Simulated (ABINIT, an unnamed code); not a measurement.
# Excitons of CsSnI3 (Pm-3m): kernels and approximations, part 2 of 2

Wanted: excitons and ε₂ of CsSnI3 (Pm-3m), with cost.

ABINIT 10.8.3 and the unnamed code; PBE and many-body steps on it, plane waves. Known limits of the many-body steps: not at the basis limit; screening runs away on this mesh; no spin-orbit coupling; coarse k mesh; bindings not settled in the k mesh.

So far. Step 5 (Excitons): The lowest state lies at 0.837 eV, 0.095 eV under the direct gap. Step 6 (Triplet (no exchange term)): The lowest triplet lies at 0.700 eV; without spin-orbit coupling triplets are dark, so no spectrum is read.

## 7. Beyond Tamm-Dancoff

Level of this step: Bethe-Salpeter equation on PBE with a scissors shift, plane waves, norm-conserving pseudopotentials (ABINIT).

run.abi

```
acell 3*1.0 Angstrom
rprim 
  6.286228000000 0.000000000000 0.000000000000
  0.000000000000 6.286228000000 0.000000000000
  0.000000000000 0.000000000000 6.286228000000
ntypat 3
znucl 55 50 53
natom 5
typat 1 2 3 3 3
xred 
  0.500000000000 0.500000000000 0.500000000000
  0.000000000000 0.000000000000 0.000000000000
  0.500000000000 0.000000000000 0.000000000000
  0.000000000000 0.000000000000 0.500000000000
  0.000000000000 0.500000000000 0.000000000000
pp_dirpath "pseudos"
pseudos "Cs.upf, Sn.upf, I.upf"
ecut 38
ngkpt 2 2 2
nshiftk 1
shiftk 0 0 0
kptopt 1
chksymbreak 0
istwfk *1
occopt 1
irdwfk 1
optdriver 99
bs_calctype 1
mbpt_sciss 0.451 eV
bs_loband 45
nband 57
bs_exchange_term 1
bs_coulomb_term 11
bs_coupling 1
bs_algorithm 1
bs_freq_mesh 0 5 0.05 eV
zcut 0.15 eV
ecuteps 4
ecutwfn 19
inclvkb 2
irdscr 1
indata_prefix "in"
outdata_prefix "out"
tmpdata_prefix "tmp"
```

The run is started by

```console
OMP_NUM_THREADS=1 mpirun -n 8 abinit run.abi > log
```

Numbers of over 12 decimals in the logs are rounded to 6 here.

The program printed:

```text
.Version 10.8.3 of ABINIT. v10.8.2 released Aug 2026.

 Symmetries : space group Pm -3 m (#221); Bravais cP (primitive cubic)
[... echo of the input left out ...]
== DATASET  1 ==================================================================
-   mpi_nproc: 8, omp_nthreads: 1 (-1 if OMP is not activated)

--- !DatasetInfo
iteration_state: {dtset: 1, }
dimensions: {natom: 5, nkpt: 4, mband: 57, nsppol: 1, nspinor: 1, nspden: 1, mpw: 6704, }
cutoff_energies: {ecut:  19.0, pawecutdg:  -1.0, }
electrons: {nelect:   1.06000000E+02, charge:   0.00000000E+00, occopt:   1.00000000E+00, tsmear:   1.00000000E-02, }

 Exciton: Calculation of dielectric properties by solving the Bethe-Salpeter equation
 in frequency domain and reciprocal space on a transitions basis set.
 Based on a program developed by L. Reining, V. Olevano, F. Sottile,
 S. Albrecht, and G. Onida. Incorporated in ABINIT by M. Giantomassi.

.Using double precision arithmetic ; gwpc =  8

[... cell and pseudopotentials left out ...]
--------------------------------------------------------------------------------

 ==== K-mesh for the wavefunctions ====
 Number of points in the irreducible wedge :     4
[... list of points left out ...]
 Together with 48 symmetry operations and time-reversal symmetry
 yields     8 points in the full Brillouin Zone.

 ==== Q-mesh for the screening function ====
 Number of points in the irreducible wedge :     4
[... list of points left out ...]
 Together with 48 symmetry operations and time-reversal symmetry
 yields     8 points in the full Brillouin Zone.

 vcoul_init : cutoff-mode = AUXILIARY_FUNCTION
 q-points for optical limit:   1
     1)      0.000010    0.000020    0.000030
 setmesh: FFT mesh size selected  =    36x   36x   36
          total number of points  =        46656
[...]
q = (  1.890641  0.000000  0.000000) [r.l.u.]
 q = (  0.000000  1.890641  0.000000) [r.l.u.]
 q = (  0.000000  0.000000  1.890641) [r.l.u.]
 q = (  1.890641  0.000000  0.000000) [r.l.u.]
 q = (  0.000000  1.890641  0.000000) [r.l.u.]
 q = (  0.000000  0.000000  1.890641) [r.l.u.]
 Number of electrons calculated from density =  105.0144; Expected =  106.0000
 average of density, n =  0.062644
 r_s =    1.5620
 omega_plasma =   24.1433 [eV]

. Writing resonant excitonic Hamiltonian on file out_BSR; file size=   0.00 [Gb].
. Writing coupling excitonic Hamiltonian on file out_BSC; file size=   0.00 [Gb].
. Direct diagonalization of the full excitonic Hamiltonian, Matrix size= 576
. Using LAPACK sequential version to solve FHv = ev with H positive definite.
 First excitonic eigenvalue:    0.83 [eV].
 Last  excitonic eigenvalue:    9.33 [eV].

 GW  direct gap       0.93  0.00 [eV]
 EXC direct gap       0.83  0.00 [eV]
 EXC binding energy   0.10  0.00 [eV]

 Excitonic eigenvalues up to the GW energy gap [eV]
289 (  0.83  0.00)
290 (  0.83  0.00)
291 (  0.83  0.00)

 Macroscopic dielectric function:
 omega [eV] <KS_RPA_nlf>  <GW_RPA_nlf>  <BSE>
   0.0000 122.1964   0.0000  71.7904   0.0000  80.7520   0.0000
   0.0500 122.8836   6.4496  71.9440   1.0258  80.9812   1.5783
   0.1000 124.9496  13.5422  72.4091   2.0840  81.6758   3.2195
[...]
0.4000 125.9422 140.1483  83.1102  11.7117  97.9905  19.8547
   0.4500  83.5286 175.5378  86.6886  14.6575 103.4981  25.6339

 Writing KS-RPA macroscopic dielectric function without local fields to file: out_RPA_NLF_MDF
 Writing GW-RPA macroscopic dielectric function without local fields to file: out_GW_NLF_MDF
 Writing EXC Macroscopic dielectric function to file: out_EXC_MDF

== END DATASET(S) ==============================================================
================================================================================

 -outvars: echo values of variables after computation  --------
           etotal      0.0000000000E+00
            nband          57
             nkpt           4
          spgroup         221
 [... the other variables as echoed above ...]

 Calculation completed.
```

Hardware: 8 MPI ranks of AMD EPYC 7R43, shared host.

Numbers from this step:

| Property | Result |
| --- | --- |
| direct gap of the transition levels | 0.9320 eV |
| transitions in the window | 288 |
| lowest state | 0.83 eV |
| binding of the lowest state below the direct gap | 0.1020 eV |
| Coulomb term of one mesh cell | 0.03006 eV |

The lowest state lies at 0.830 eV, 0.102 eV under the direct gap.

The ε₂ has structure finer than the step of the table below, so its rows give means over 0.25 eV, whole bins alone (the curve runs from 0 to 5 eV). Peaks (eV: height): BSE 0.850: 205; no electron-hole interaction 0.950: 185, 2.050: 51.5; Kohn-Sham, no shift 0.500: 181, 1.600: 51.0.

Mean over the three Cartesian directions of q; broadening 0.15 eV; transition window only. Limits: finite bands, cutoff and mesh; no spin-orbit coupling; coarse k mesh. Table of ε₂ by photon energy; means over each step:

```
photon energy (eV)    BSE  no electron-hole interaction  Kohn-Sham, no shift
              0.25   9.89                          6.12                 56.3
              0.50   37.8                          20.1                  149
              0.75    151                          84.7                 49.6
              1.00    102                           141                 16.4
              1.25   26.1                          39.3                 13.6
              1.50   12.8                          15.8                 34.4
              1.75   17.2                          16.0                 32.4
              2.00   19.2                          40.4                 12.7
              2.25   9.57                          26.6                 8.88
              2.50   6.95                          11.8                 16.6
              2.75   9.11                          9.54                 25.3
              3.00   11.9                          20.0                 13.5
              3.25   4.51                          23.3                 13.3
              3.50   3.43                          13.4                 5.29
              3.75   2.80                          12.0                 2.38
              4.00   1.47                          4.50                 1.79
              4.25  0.953                          2.24                 2.11
              4.50   1.09                          1.87                 1.48
              4.75   1.90                          2.20                0.974
```

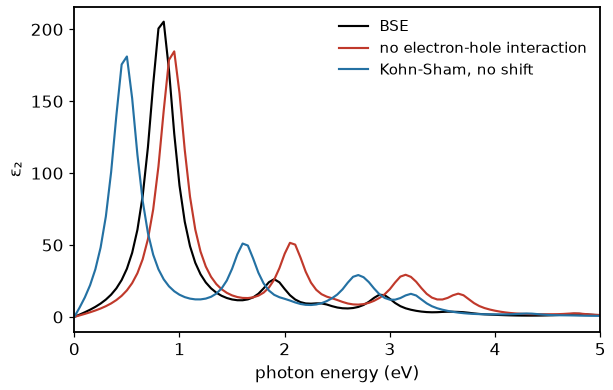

ε₂, plotted against photon energy.

## 8. Dielectric constant by perturbation theory

This step: unnamed code; DFT, PBE, linear response to an electric field, plane waves, PAW.

ε∞ sets how strongly the crystal screens. Perturbation theory gives it with local fields and without a sum over empty bands.

input.yaml

```yaml
crystal:
  lattice:
    - [6.286228, 0.0, 0.0]
    - [0.0, 6.286228, 0.0]
    - [0.0, 0.0, 6.286228]
  atoms:
    - { symbol: Cs, position: [0.5, 0.5, 0.5] }
    - { symbol: Sn, position: [0.0, 0.0, 0.0] }
    - { symbol: I, position: [0.5, 0.0, 0.0] }
    - { symbol: I, position: [0.0, 0.0, 0.5] }
    - { symbol: I, position: [0.0, 0.5, 0.0] }
kpoints:
  mp_grid: { grid: [4, 4, 4] }
hamiltonian:
  xc: pbe
scf:
  occupations: { method: fixed }
dielectric: {}
```

The run is started by

```console
dft run input.yaml --threads 8 --pin off --max-ram 18432MiB --backend cpu --events-out ev --progress --plain --runs-dir out
```

The program printed:

```text
Engine: dft, x86_64-unknown-linux-gnu
Pseudopotentials: kind: paw
Pseudopotential: Cs, paw, valence charge 9, recommended cutoff 420 eV (normal), Cs.paw
Pseudopotential: Sn, paw, valence charge 14, recommended cutoff 420 eV (normal), Sn.paw
Pseudopotential: I, paw, valence charge 17, recommended cutoff 420 eV (normal), I.paw
Functional definition: PBE
  parameter kappa = 0.804
  parameter beta = 0.066725
[...]
site 2:
[...]
site 3:
[...]
0.00000    0.00000   -5.67402
    site 4:
        -0.70043    0.00000    0.00000
        -0.00000   -5.67402   -0.00000
         0.00000    0.00000   -0.70043
  Z* charge neutrality: 4.049e-3 e pre-enforcement
  solved inside a basis spanned on kpoints, on 8×8×8 k-points transformed towards the longest dipole: ε∞ is read to err by 4.5e-2, Z* by 6.0e-2 e (field_mesh: kpoints solves on kpoints); Z* is corrected for what the basis lacks
[key lines of the parts left out:]
SCF converged after 9 iterations
Free energy (F): -34238.426574 eV
Fermi energy:    4.741288 eV
```

It took 44 s on 8 threads; peak memory 1.4 GiB; 4.9 min of CPU time.

The field response gives a mean ε∞ of 8.23, which the model screening below takes as its input.

## 9. Model screening

This step: ABINIT 10.8.3; Bethe-Salpeter equation on PBE with a scissors shift, plane waves, norm-conserving pseudopotentials.

run.abi: that of step 7 with these lines changed.

```diff
@@ -30,8 +30,8 @@
 bs_loband 45
-nband 57
+nband 64
 bs_exchange_term 1
-bs_coulomb_term 11
-bs_coupling 1
-bs_algorithm 1
-bs_freq_mesh 0 5 0.05 eV
+bs_coulomb_term 21
+bs_coupling 0
+bs_algorithm 2
+bs_freq_mesh 0 7 0.05 eV
 zcut 0.15 eV
@@ -40,3 +40,6 @@
 inclvkb 2
-irdscr 1
+mdf_epsinf 8.23
+irdden 1
+bs_haydock_niter 300
+bs_haydock_tol -0.02 0
 indata_prefix "in"
```

The run is started by

```console
OMP_NUM_THREADS=1 mpirun -n 8 abinit run.abi > log
```

The program printed:

```text
.Version 10.8.3 of ABINIT. v10.8.2 released Aug 2026.

 Symmetries : space group Pm -3 m (#221); Bravais cP (primitive cubic)
[... echo of the input left out ...]
== DATASET  1 ==================================================================
-   mpi_nproc: 8, omp_nthreads: 1 (-1 if OMP is not activated)

--- !DatasetInfo
iteration_state: {dtset: 1, }
dimensions: {natom: 5, nkpt: 4, mband: 64, nsppol: 1, nspinor: 1, nspden: 1, mpw: 6704, }
cutoff_energies: {ecut:  19.0, pawecutdg:  -1.0, }
[...]
0.0500 123.5344   6.4498  72.5529   1.0260 112.1017   3.9576
   0.1000 125.6005  13.5427  73.0181   2.0844 113.6216   8.1952
[...]
0.4000 126.5955 140.1502  83.7212  11.7133 144.5499  71.4853
   0.4500  84.1826 175.5399  87.3000  14.6592 147.1534 101.4354

== END DATASET(S) ==============================================================
================================================================================

 -outvars: echo values of variables after computation  --------
           etotal      0.0000000000E+00
            nband          64
             nkpt           4
          spgroup         221
 [... the other variables as echoed above ...]

 Calculation completed.
```

This step gave:

```
direct gap of the transition levels : 0.9320 eV
transitions in the window           : 792
Coulomb term of one mesh cell       : 0.3951 eV
```

The ε₂ has structure finer than the step of the table below, so its rows give means over 0.25 eV, whole bins alone (the curve runs from 0 to 6.95 eV). Peaks (eV: height): BSE 0.600: 205, 1.700: 49.2; no electron-hole interaction 0.950: 185, 2.050: 51.5; Kohn-Sham, no shift 0.500: 181, 1.600: 51.0.

Mean over the three Cartesian directions of q; broadening 0.15 eV; transition window only. Limits: finite bands, cutoff and mesh; no spin-orbit coupling; coarse k mesh; exciton not shown settled in the k mesh. Table of ε₂ by photon energy; means over each step:

```
photon energy (eV)    BSE  no electron-hole interaction  Kohn-Sham, no shift
              0.25   30.0                          6.12                 56.3
              0.50    139                          20.1                  149
              0.75    110                          84.7                 49.6
              1.00   28.1                           141                 16.4
              1.25   15.2                          39.3                 13.7
              1.50   26.7                          15.8                 34.4
              1.75   38.4                          16.0                 32.4
              2.00   14.6                          40.4                 12.7
              2.25   9.28                          26.6                 8.90
              2.50   11.6                          11.8                 16.6
              2.75   19.1                          9.56                 25.3
              3.00   8.51                          20.0                 13.5
              3.25   5.68                          23.4                 13.3
              3.50   4.13                          13.4                 5.35
              3.75   2.05                          12.0                 2.49
              4.00   1.39                          4.57                 2.13
              4.25   1.81                          2.37                 2.76
              4.50   2.09                          2.31                 1.72
              4.75   1.11                          2.78                 1.13
              5.00  0.822                          1.58                0.934
              5.25  0.921                          1.12                 1.42
              5.50   1.85                          1.01                 2.52
              5.75   2.93                          1.67                 3.80
              6.00   3.39                          2.76                 3.87
              6.25   3.48                          3.91                 4.20
              6.50   2.90                          4.16                 3.75
              6.75   3.76                          3.88                 5.18
```

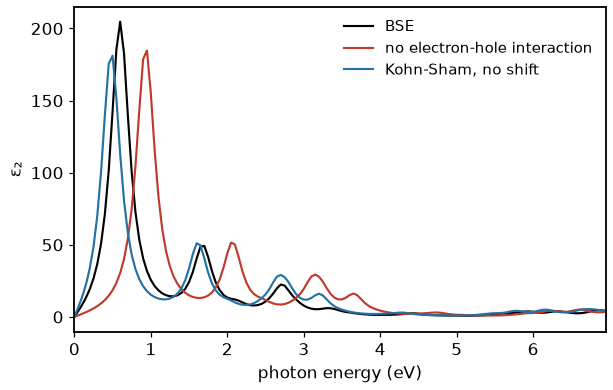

ε₂ against photon energy.

## 10. The runs together

```
                       run   mesh  transitions  broadening (eV)  direct gap (eV)  lowest state (eV)  binding (eV)  mesh cell's term (eV)  tallest peak (eV)  height
                  excitons  2×2×2          792             0.15            0.932              0.837         0.095                  0.030               0.85     234
triplet (no exchange term)  2×2×2          288             0.15            0.932              0.700         0.232                  0.030                  -       -
       beyond Tamm-Dancoff  2×2×2          288             0.15            0.932              0.830         0.102                  0.030               0.85     205
           model screening  2×2×2          792             0.15            0.932                  -             -                  0.395               0.60     205
```

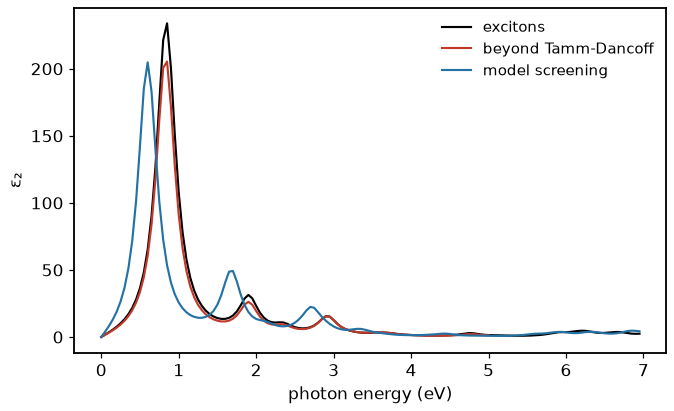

The spectra of the runs.

## 11. Summary of results

```yaml
excitons: lowest state 0.837 eV
triplet_no_exchange_term: lowest state 0.700 eV
beyond_tamm_dancoff: lowest state 0.830 eV
model_screening: tallest peak 0.6 eV
```

In words: On the 2×2×2 mesh the lowest exciton lies at 0.837 eV, 0.095 eV below the direct gap; one cell of the mesh carries a screened Coulomb term of 0.03 eV, so this binding is not shown settled. Triplet (no exchange term), against «excitons (2×2×2)»: the lowest state moves by −0.138 eV (keys changed: nband, bs_exchange_term and bs_freq_mesh). Triplets are dark. Beyond Tamm-Dancoff, against «excitons (2×2×2)»: the lowest state moves by −0.007 eV (keys changed: nband, bs_coupling and bs_freq_mesh). Model screening, against «excitons (2×2×2)»: the tallest peak goes from 0.85 eV to 0.60 eV (keys changed: bs_coulomb_term, bs_algorithm, irdscr, mdf_epsinf, irdden, bs_haydock_niter and bs_haydock_tol). For «beyond Tamm-Dancoff» the program prints the energy to 0.01 eV alone, so further digits and smaller shifts mean nothing. A rigid shift treats all transitions alike. In the G0W0 table the openings from the upper filled bands to the empty bands at the same k run from +0.45 to +0.86 eV (median +0.62), where the shift is +0.45 eV, so peaks stand off by such differences. Lines within a few meV of each other can be one level split by numerical noise, or distinct levels. Screening is static and electronic alone, and only transitions inside the band window count. The 2×2×2 mesh is coarse for this cell, which bears on the long-range parts of exchange and screening. The many-body steps are scalar-relativistic: spin-orbit coupling is not in them.

[Paths, hosts, dates, memory and timing lines, banners, echoed tables and standing remarks are left out of the program output.]

[Logs are printed without paths, hosts, clocks, repeated set-up lines and the standing remarks that a program may print on its own settings, such as how far it seeks lower states.]

[Runs of the session that timed out or met a known fault of the program may be left out.]

[Hosts, paths, dates, database ids (printed as entryN), source tags and the programs' standing remarks are cut or masked in the printed files.]

[G0W0 gaps are taken among the corrected bands and points alone; a level outside them can change the order at an edge.]

[Where the unnamed code stands beside ABINIT at settings called matched, ABINIT's density can come from a denser mesh and the files from another edition; pairs whose starting gaps differed by over 0.03 eV were left out, so agreement reads better than it is.]
